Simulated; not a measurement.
# Exchange couplings of AgCrSe₂

AgCrSe₂ (space group R3m, No. 160); a = 3.682 Å and c = 21.230 Å. The couplings belong to the ferromagnetic state, computed with PBEsol+U (a plane-wave cutoff of 420 eV and 10 × 10 × 10 k-points), with U = 3.5 eV on Cr d; the moments are 3.10 μB on Cr, counted near the atoms alone. They come from small turns of the moments, whose directions were held while everything else could respond. J is defined by E = −Σ J(ij) e(i)·e(j), with unit vectors along the moments and each pair counted twice, so positive values favour parallel moments.

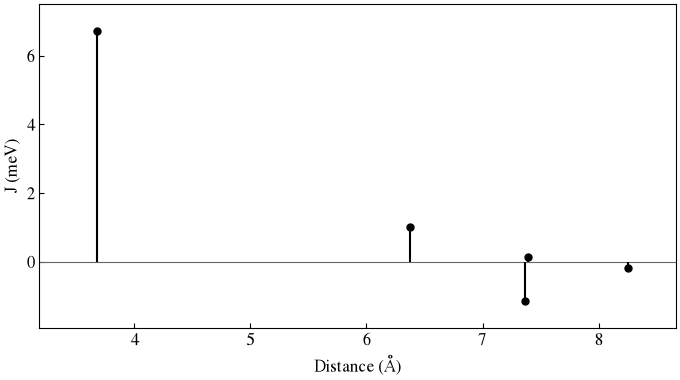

The strongest coupling, 6.72 meV, joins Cr–Cr pairs 3.68 Å apart (6 neighbours) and favours parallel moments. The next strongest, −1.14 meV at 7.36 Å, favours antiparallel moments. No pair farther apart than 7.36 Å has more than a tenth of the largest coupling (pairs were taken out to 11.7 Å). Not all pairs are satisfied: 14 % of the summed |J| works against the order that the crystal takes in this run. As a check, another collinear order lies 59.3 meV a magnetic atom higher in a self-consistent run, and 60.7 meV by the couplings. The real crystal takes a spiral order below about 32 K (arXiv:2109.02582); these couplings favour a collinear order instead.

Run times and hardware (PBEsol+U, spin-polarised, CrAgSe2, cutoff 420 eV), all on 4 threads of Arm Neoverse V1, shared host:

| run | atoms | k-mesh | wall time |
| --- | --- | --- | --- |
| SCF | 8 | 10×10×5 | 1.9 min |
| SCF, exchange couplings and bands, from a saved state | 4 | 10×10×10 | 36 min |

Each time is that of one step. Some steps read the files of earlier runs, which need not all be listed here.
